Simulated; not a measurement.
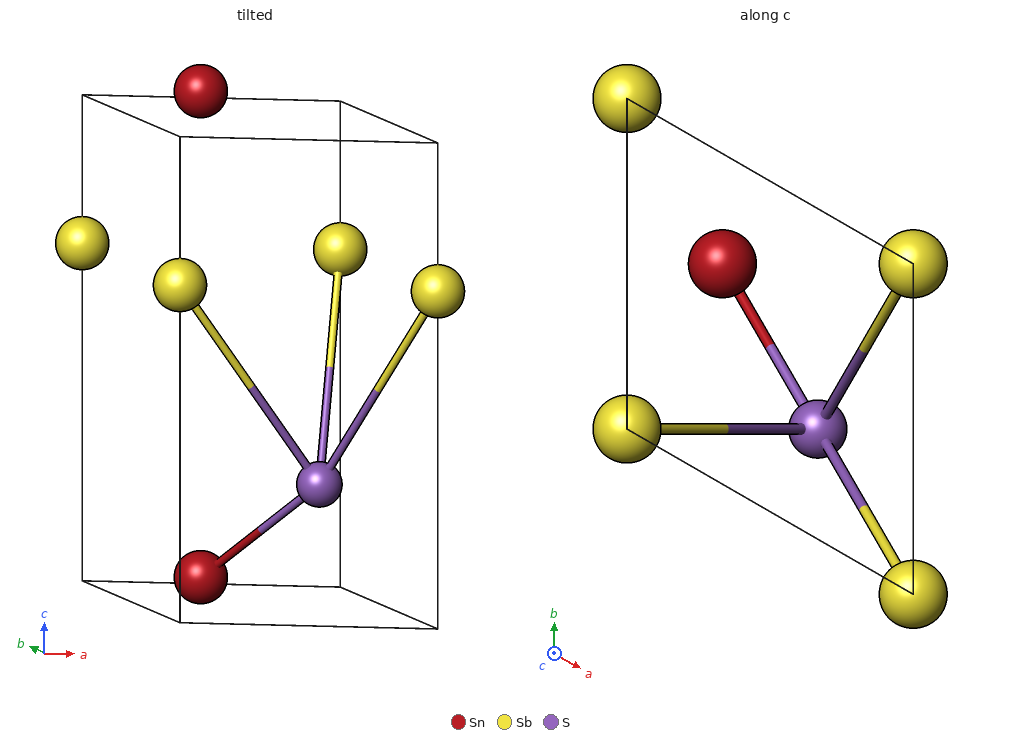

The crystal in a ball-and-stick representation, seen slightly off an axis and along the c axis. The lines enclose the conventional unit cell; boundary atoms appear with their images. Cell: a = 3.64 Å, b = 3.64 Å, c = 6.90 Å, α = 90.00°, β = 90.00°, γ = 120.00°.

The starting point was a structure type filled with these elements by a generator (whether the compound takes this form wasn't checked). Earlier steps of the study may have refined or changed the cell and positions. An electronic-structure calculation with the program was run on it.

### Characterise what is shown.

The solid is SnSbS. The symmetry is that of P3m1 (No. 156), on a primitive hexagonal lattice. It has 3 atoms to the cell (1 Sn, 1 Sb, 1 S).

Calculation details: DFT PBE, scalar-relativistic, plane waves, PAW; wavefunction cutoff 420 eV, a 12×12×8 k-point grid, Gaussian smearing of 0.1 eV, no spin polarisation.

### Classify it as metallic or gapped, with the value.

A metal: bands cross the Fermi level.

### How charged are the atoms, by the Bader scheme?

Sn +0.84 e; Sb -0.02 e; S -0.81 e.

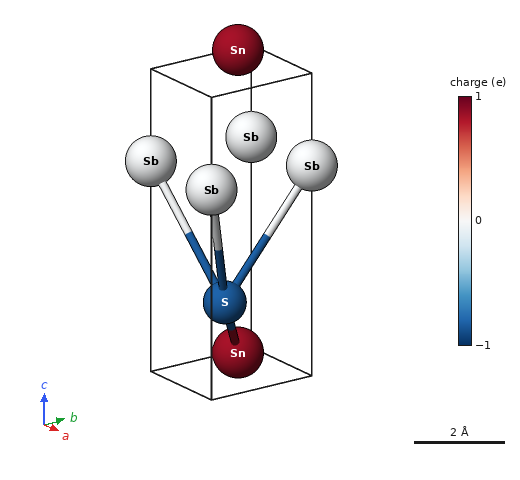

The atoms coloured by those charges. The run's cell of 3 atoms is drawn.

### Is this the optimised geometry for these settings?

Yes. All forces vanish to within 0.01 eV/Å. The pressure is 0.0 GPa, close to zero.

The PBE single point behind this (3 atoms in its input) took 3.5 min (wall time) on one thread of AMD EPYC (Zen 3), with a peak memory of 0.6 GiB. Command: `dft run input.yaml --threads 1 --pin off --max-ram 2560MiB --backend cpu --events-out ev --progress --plain --runs-dir out`. The host was shared, and the program was a development build.
